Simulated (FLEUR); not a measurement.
# Magnetism of MnS against volume

MnS (space group Fm3̄m, No. 225), with a = 5.209 Å. Two magnetic states were followed over a range of volumes, computed with PBE+U in FLEUR (8 × 8 × 8 k-points), with U = 4 eV on Mn d; the cell was scaled and nothing relaxed.

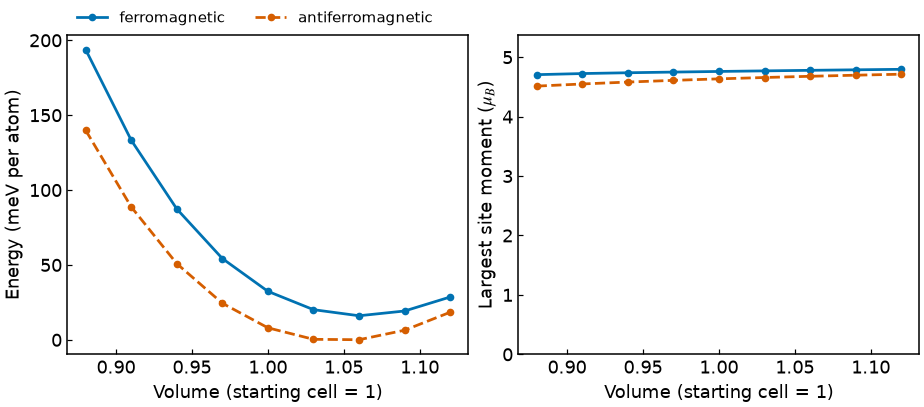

In the antiferromagnetic state all 6 magnetic neighbours at 5.21 Å are antiparallel. Of the states tried, the antiferromagnetic one is lowest at every volume. In the antiferromagnetic state the largest moment grows from 4.51 to 4.71 μB as the cell expands from 0.88 to 1.12. The measured Néel temperature is about 150 K (arXiv:1108.4537), though the pattern of that order isn't compared here.

Wall times in the study that this comes from, which may hold more runs than are used here (FLEUR, SCF, PBE+U, LAPW, spin-polarised, MnS), all on 8 MPI ranks of Arm Neoverse V2, shared host:

| atoms | k-mesh | runs | wall time |
| --- | --- | --- | --- |
| 2 | 8×8×8 | 9 | 8.8 to 11 s each |
| 4 | 8×8×4 | 9 | 49 to 69 s each |
